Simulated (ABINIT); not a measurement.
# LiH (Fm-3m): G0W0 in ABINIT against the exchange cutoff

Aim: move the exchange cutoff of a G0W0 run on LiH (Fm-3m) over a wide range.

Calculated with ABINIT 10.8.3; PBE and many-body steps on it, plane waves.

The database entry behind the starting cell differs from later determinations by our own check (the deuteride, about 0.2 % short), so it need not match the best structure at ambient conditions.

### Step 1. The starting structure

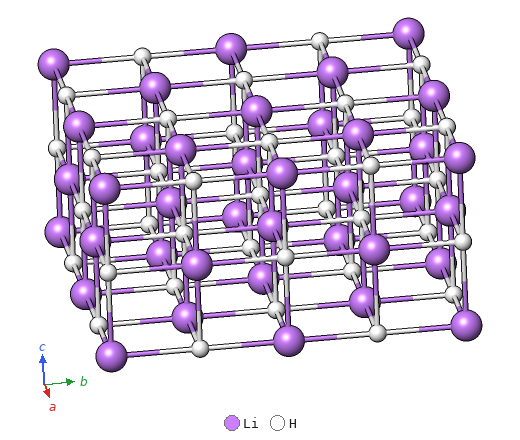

The starting structure, seen slightly off an axis (lithium purple, hydrogen white). 2×2×1 cells are drawn. This picture shows the conventional cell, with its axes. Some periodic images of atoms are drawn too.

As a file:

```cif
data_structure
_symmetry_space_group_name_H-M 'P 1'
_symmetry_Int_Tables_number 1
_cell_length_a 2.8804
_cell_length_b 2.8804
_cell_length_c 2.8804
_cell_angle_alpha 60.000
_cell_angle_beta 60.000
_cell_angle_gamma 60.000
_cell_volume 16.90
loop_
_atom_site_label
_atom_site_type_symbol
_atom_site_fract_x
_atom_site_fract_y
_atom_site_fract_z
_atom_site_occupancy
Li1 Li 0.00000 0.00000 0.00000 1
H2 H 0.50000 0.50000 0.50000 1
```

The cell and positions come from the Crystallography Open Database and are kept as given unless a step says otherwise.

### Step 2. Screening, 6×6×6 mesh, 29 bands, screening to 130.6 eV

This step: ABINIT 10.8.3; RPA screening on PBE, plane waves, norm-conserving pseudopotentials.

The RPA dielectric matrix is built and inverted for each q.

File run.abi:

```
acell 3*1.0 Angstrom
rprim 
  0.000000000000 2.036750000000 2.036750000000
  2.036750000000 -0.000000000000 2.036750000000
  2.036750000000 2.036750000000 -0.000000000000
ntypat 2
znucl 3 1
natom 2
typat 1 2
xred 
  0.000000000000 0.000000000000 0.000000000000
  0.500000000000 0.500000000000 0.500000000000
pp_dirpath "pseudos"
pseudos "Li.upf, H.upf"
ecut 33
ngkpt 6 6 6
nshiftk 1
shiftk 0 0 0
kptopt 1
chksymbreak 0
istwfk *1
occopt 1
irdwfk 1
optdriver 3
nband 29
ecuteps 4.8
inclvkb 2
awtr 1
symchi 1
indata_prefix "in"
outdata_prefix "out"
tmpdata_prefix "tmp"
```

The run is started by

```console
$ OMP_NUM_THREADS=1 mpirun -n 4 abinit run.abi > log
```

Output:

```text
.Version 10.8.3 of ABINIT. v10.8.2 released Aug 2026.

 Symmetries : space group Fm -3 m (#225); Bravais cF (face-center cubic)
[... echo of the input left out ...]
== DATASET  1 ==================================================================
-   mpi_nproc: 4, omp_nthreads: 1 (-1 if OMP is not activated)

--- !DatasetInfo
iteration_state: {dtset: 1, }
dimensions: {natom: 2, nkpt: 16, mband: 29, nsppol: 1, nspinor: 1, nspden: 1, mpw: 1056, }
cutoff_energies: {ecut:  33.0, pawecutdg:  -1.0, }
electrons: {nelect:   4.00000000E+00, charge:   0.00000000E+00, occopt:   1.00000000E+00, tsmear:   1.00000000E-02, }

 SCREENING: Calculation of the susceptibility and dielectric matrices

 Based on a program developped by R.W. Godby, V. Olevano, G. Onida, and L. Reining.
 Incorporated in ABINIT by V. Olevano, G.-M. Rignanese, and M. Torrent.
.Using double precision arithmetic ; gwpc =  8

[... cell and pseudopotentials left out ...]
--------------------------------------------------------------------------------

 ==== K-mesh for the wavefunctions ====
 Number of points in the irreducible wedge :    16
[... list of points left out ...]
 Together with 48 symmetry operations and time-reversal symmetry
 yields   216 points in the full Brillouin Zone.

 ==== Q-mesh for the screening function ====
 Number of points in the irreducible wedge :    16
[... list of points left out ...]
 Together with 48 symmetry operations and time-reversal symmetry
 yields   216 points in the full Brillouin Zone.

 setmesh: FFT mesh size selected  =    20x   20x   20
          total number of points  =         8000

 vcoul_init : cutoff-mode = AUXILIARY_FUNCTION
 q-points for optical limit:   1
     1)      0.000010    0.000020    0.000030

- screening: taking advantage of time-reversal symmetry
- Maximum band index for partially occupied states nbvw = 2
- Remaining bands to be divided among processors   nbcw = 27
- Number of bands treated by each node ~6

 Number of electrons calculated from density =    4.0000; Expected =    4.0000
 average of density, n =  0.035077
 r_s =    1.8951
 omega_plasma =   18.0662 [eV]

 calculating chi0 at frequencies [eV] :
  1    0.000000E+00    0.000000E+00
  2    0.000000E+00    1.806615E+01

--------------------------------------------------------------------------------
  q-point number  1        q = ( 0.000000, 0.000000, 0.000000) [r.l.u.]
--------------------------------------------------------------------------------
[... chi0 elements left out ...]
 For q-point:  0.000010 0.000020 0.000030
  dielectric constant =   4.1820
  dielectric constant without local fields =   4.5857

  Average fulfillment of the sum rule on Im[epsilon] for q-point    1 :     69.92  [%]
[... wings left out ...]
  q-point number  2        q = ( 0.166667, 0.000000, 0.000000) [r.l.u.]
--------------------------------------------------------------------------------
[... chi0 elements left out ...]
  Average fulfillment of the sum rule on Im[epsilon] for q-point    2 :     85.24  [%]

 [... 14 further q-points ...]
```

Wall time 5.2 s (4 MPI ranks of Arm Neoverse N1, shared host); peak memory 0.34 GiB; 21 s of CPU time.

Numbers from this step:

```
ε∞ with local fields, on this mesh, along the program's q direction : 4.182
the same without local fields                                       : 4.586
plasma frequency                                                    : 18.07 eV
plane waves in the screening matrix                                 : 59
```

Local fields lower ε∞ by 9 %.

### Step 3. 3.3 Ha

This step: G0W0 on PBE, plane waves, norm-conserving pseudopotentials.

run.abi, as its differences from that of step 2:

```diff
@@ -23,8 +23,17 @@
 irdwfk 1
-optdriver 3
+optdriver 4
 nband 29
+gwcalctyp 0
+ecutsigx 3.3
+symsigma 1
+nkptgw 2
+kptgw 
+  0.5000000000 0.5000000000 0.0000000000
+  0.0000000000 0.0000000000 0.0000000000
+bdgw 
+  1 5
+  1 6
 ecuteps 4.8
-inclvkb 2
-awtr 1
-symchi 1
+irdscr 1
+ppmodel 1
 indata_prefix "in"
```

Output:

```text
.Version 10.8.3 of ABINIT. v10.8.2 released Aug 2026.

 Symmetries : space group Fm -3 m (#225); Bravais cF (face-center cubic)
[... echo of the input left out ...]
== DATASET  1 ==================================================================
-   mpi_nproc: 4, omp_nthreads: 1 (-1 if OMP is not activated)

--- !DatasetInfo
iteration_state: {dtset: 1, }
dimensions: {natom: 2, nkpt: 16, mband: 29, nsppol: 1, nspinor: 1, nspden: 1, mpw: 1056, }
cutoff_energies: {ecut:  33.0, pawecutdg:  -1.0, }
electrons: {nelect:   4.00000000E+00, charge:   0.00000000E+00, occopt:   1.00000000E+00, tsmear:   1.00000000E-02, }

 SIGMA: Calculation of the GW corrections

 Based on a program developped by R.W. Godby, V. Olevano, G. Onida, and L. Reining.
 Incorporated in ABINIT by V. Olevano, G.-M. Rignanese, and M. Torrent.
.Using double precision arithmetic ; gwpc =  8

[... cell and pseudopotentials left out ...]
--------------------------------------------------------------------------------

 ==== K-mesh for the wavefunctions ====
 Number of points in the irreducible wedge :    16
[... list of points left out ...]
 Together with 48 symmetry operations and time-reversal symmetry
 yields   216 points in the full Brillouin Zone.

 ==== Q-mesh for screening function ====
 Number of points in the irreducible wedge :    16
[... list of points left out ...]
 Together with 48 symmetry operations and time-reversal symmetry
 yields   216 points in the full Brillouin Zone.

 vcoul_init : cutoff-mode = AUXILIARY_FUNCTION
 q-points for optical limit:   1
     1)      0.000010    0.000020    0.000030
 setmesh: FFT mesh size selected  =    20x   20x   20
          total number of points  =         8000

 Number of electrons calculated from density =    4.0000; Expected =    4.0000
 average of density, n =  0.035077
 r_s =    1.8951
 omega_plasma =   18.0662 [eV]

 === KS Band Gaps ===
  >>>> For spin  1
   Minimum direct gap =   3.0221 [eV], located at k-point      :   0.5000  0.5000  0.0000
   Fundamental gap    =   3.0221 [eV], Top of valence bands at :   0.5000  0.5000  0.0000
                                       Bottom of conduction at :   0.5000  0.5000  0.0000
 SIGMA fundamental parameters:
 PLASMON POLE MODEL  1
 number of plane-waves for SigmaX                   27
 number of plane-waves for SigmaC and W             27
 number of plane-waves for wavefunctions          1037
 number of bands                                    29
 number of independent spin polarizations            1
 number of spinorial components                      1
 number of k-points in IBZ                          16
 number of q-points in IBZ                          16
 number of symmetry operations                      48
 number of k-points in BZ                          216
 number of q-points in BZ                          216
 number of frequencies for dSigma/dE                 9
 frequency step for dSigma/dE [eV]                0.25
 number of omega for Sigma on real axis              0
 max omega for Sigma on real axis  [eV]           0.00
 zcut for avoiding poles [eV]                     0.10

 EPSILON^-1 parameters (SCR file):
 dimension of the eps^-1 matrix on file             59
 dimension of the eps^-1 matrix used                27
 number of plane-waves for wavefunctions          1037
 number of bands                                    29
 number of q-points in IBZ                          16
 number of frequencies                               2
 number of real frequencies                          1
 number of imag frequencies                          1

 matrix elements of self-energy operator (all in [eV])

 Perturbative Calculation

--- !SelfEnergy_ee
iteration_state: {dtset: 1, }
kpoint     : [   0.500,    0.500,    0.000, ]
spin       : 1
KS_gap     :    3.022
QP_gap     :    4.594
Delta_QP_KS:    1.572
data: !SigmaeeData |
     Band     E0 <VxcDFT>   SigX SigC(E0)      Z dSigC/dE  Sig(E)    E-E0       E
        1 -44.599 -25.708 -30.943   4.923   0.776  -0.289 -25.950  -0.242 -44.840
        2  -0.348 -11.307 -14.321   1.853   0.776  -0.288 -12.209  -0.901  -1.249
        3   2.674  -7.646  -3.542  -3.277   0.810  -0.235  -6.976   0.671   3.345
        4  10.239  -8.235  -2.449  -4.399   0.778  -0.285  -7.156   1.079  11.318
        5  10.239  -8.235  -2.449  -4.399   0.778  -0.285  -7.156   1.079  11.318

--- !SelfEnergy_ee
iteration_state: {dtset: 1, }
kpoint     : [   0.000,    0.000,    0.000, ]
spin       : 1
KS_gap     :   20.729
QP_gap     :   23.278
Delta_QP_KS:    2.548
data: !SigmaeeData |
     Band     E0 <VxcDFT>   SigX SigC(E0)      Z dSigC/dE  Sig(E)    E-E0       E
        1 -44.649 -25.626 -30.904   4.944   0.781  -0.281 -25.887  -0.261 -44.910
        2  -5.602  -9.916 -15.127   3.571   0.715  -0.398 -11.089  -1.173  -6.774
        3  15.128 -11.719  -3.878  -5.773   0.665  -0.503 -10.343   1.376  16.503
        4  17.057  -8.963  -2.011  -5.267   0.695  -0.439  -7.792   1.172  18.228
        5  17.057  -8.963  -2.011  -5.267   0.695  -0.439  -7.792   1.172  18.228
        6  17.057  -8.963  -2.011  -5.267   0.695  -0.439  -7.792   1.172  18.228

== END DATASET(S) ==============================================================
================================================================================

 -outvars: echo values of variables after computation  --------
           etotal      0.0000000000E+00
            nband          29
             nkpt          16
          spgroup         225
 [... the other variables as echoed above ...]

 Calculation completed.
```

Run time: 2.5 s. Hardware: 4 MPI ranks; peak memory 0.1 GiB.

Numbers from this step:

```yaml
g0w0_gap_on_the_points_computed: 4.594 eV
starting_gap_on_the_mesh: 3.022 eV
k_of_the_valence_top: 0.5, 0.5, 0
k_of_the_conduction_bottom: 0.5, 0.5, 0
z_at_the_valence_top: 0.776
z_at_the_conduction_bottom: 0.81
least_direct_g0w0_gap_on_the_computed_points: 4.594 eV
```

### Step 4. 6.6 Ha

run.abi, as its differences from that of step 3:

```diff
@@ -26,3 +26,3 @@
 gwcalctyp 0
-ecutsigx 3.3
+ecutsigx 6.6
 symsigma 1
```

Output:

```text
.Version 10.8.3 of ABINIT. v10.8.2 released Aug 2026.

 Symmetries : space group Fm -3 m (#225); Bravais cF (face-center cubic)
[... echo of the input left out ...]
== DATASET  1 ==================================================================
-   mpi_nproc: 4, omp_nthreads: 1 (-1 if OMP is not activated)

--- !DatasetInfo
iteration_state: {dtset: 1, }
dimensions: {natom: 2, nkpt: 16, mband: 29, nsppol: 1, nspinor: 1, nspden: 1, mpw: 1056, }
cutoff_energies: {ecut:  33.0, pawecutdg:  -1.0, }
electrons: {nelect:   4.00000000E+00, charge:   0.00000000E+00, occopt:   1.00000000E+00, tsmear:   1.00000000E-02, }

 SIGMA: Calculation of the GW corrections

 Based on a program developped by R.W. Godby, V. Olevano, G. Onida, and L. Reining.
 Incorporated in ABINIT by V. Olevano, G.-M. Rignanese, and M. Torrent.
.Using double precision arithmetic ; gwpc =  8

[... cell and pseudopotentials left out ...]
--------------------------------------------------------------------------------

 ==== K-mesh for the wavefunctions ====
 Number of points in the irreducible wedge :    16
[... list of points left out ...]
 Together with 48 symmetry operations and time-reversal symmetry
 yields   216 points in the full Brillouin Zone.

 ==== Q-mesh for screening function ====
 Number of points in the irreducible wedge :    16
[... list of points left out ...]
 Together with 48 symmetry operations and time-reversal symmetry
 yields   216 points in the full Brillouin Zone.

 vcoul_init : cutoff-mode = AUXILIARY_FUNCTION
 q-points for optical limit:   1
     1)      0.000010    0.000020    0.000030
 setmesh: FFT mesh size selected  =    24x   24x   24
          total number of points  =        13824

 Number of electrons calculated from density =    4.0000; Expected =    4.0000
[...]
number of omega for Sigma on real axis              0
 max omega for Sigma on real axis  [eV]           0.00
 zcut for avoiding poles [eV]                     0.10

 EPSILON^-1 parameters (SCR file):
 dimension of the eps^-1 matrix on file             59
 dimension of the eps^-1 matrix used                59
 number of plane-waves for wavefunctions          1037
 number of bands                                    29
 number of q-points in IBZ                          16
 number of frequencies                               2
 number of real frequencies                          1
 number of imag frequencies                          1

 matrix elements of self-energy operator (all in [eV])

 Perturbative Calculation

--- !SelfEnergy_ee
iteration_state: {dtset: 1, }
kpoint     : [   0.500,    0.500,    0.000, ]
spin       : 1
KS_gap     :    3.022
QP_gap     :    4.803
Delta_QP_KS:    1.781
data: !SigmaeeData |
     Band     E0 <VxcDFT>   SigX SigC(E0)      Z dSigC/dE  Sig(E)    E-E0       E
        1 -44.599 -25.708 -36.810   5.166   0.774  -0.292 -30.301  -4.593 -49.192
        2  -0.348 -11.307 -14.543   1.732   0.772  -0.296 -12.468  -1.160  -1.508
        3   2.674  -7.646  -3.625  -3.255   0.810  -0.234  -7.026   0.621   3.295
[...]
--- !SelfEnergy_ee
iteration_state: {dtset: 1, }
kpoint     : [   0.000,    0.000,    0.000, ]
spin       : 1
KS_gap     :   20.729
QP_gap     :   22.983
Delta_QP_KS:    2.253
data: !SigmaeeData |
     Band     E0 <VxcDFT>   SigX SigC(E0)      Z dSigC/dE  Sig(E)    E-E0       E
[...]
5  17.057  -8.963  -2.317  -5.275   0.695  -0.439  -8.010   0.953  18.009
        6  17.057  -8.963  -2.317  -5.275   0.695  -0.439  -8.010   0.953  18.009

== END DATASET(S) ==============================================================
================================================================================

 -outvars: echo values of variables after computation  --------
           etotal      0.0000000000E+00
            nband          29
             nkpt          16
          spgroup         225
 [... the other variables as echoed above ...]

 Calculation completed.
```

Run time: 3 s. Hardware: 4 MPI ranks; peak memory 0.1 GiB; 12 s of CPU time.

This step gave:

| Item | Value |
| --- | --- |
| G0W0 gap on the points computed | 4.803 eV |
| starting gap on the mesh | 3.022 eV |
| k of the valence top | 0.5, 0.5, 0 |
| k of the conduction bottom | 0.5, 0.5, 0 |
| Z at the valence top | 0.772 |
| Z at the conduction bottom | 0.81 |
| least direct G0W0 gap on the computed points | 4.803 eV |

[end of part 1 of 2]

[Paths, hosts, dates, memory and timing lines, banners, echoed tables and standing remarks are left out of the program output.]

[Logs are printed without paths, hosts, clocks, repeated set-up lines and the standing remarks that a program may print on its own settings, such as how far it seeks lower states.]

[Runs of the session that timed out or met a known fault of the program may be left out.]

[Hosts, paths, dates, database ids (printed as entryN), source tags and the programs' standing remarks are cut or masked in the printed files.]

[G0W0 gaps are taken among the corrected bands and points alone; a level outside them can change the order at an edge.]

[Where the unnamed code stands beside ABINIT at settings called matched, ABINIT's density can come from a denser mesh and the files from another edition; pairs whose starting gaps differed by over 0.03 eV were left out, so agreement reads better than it is.]
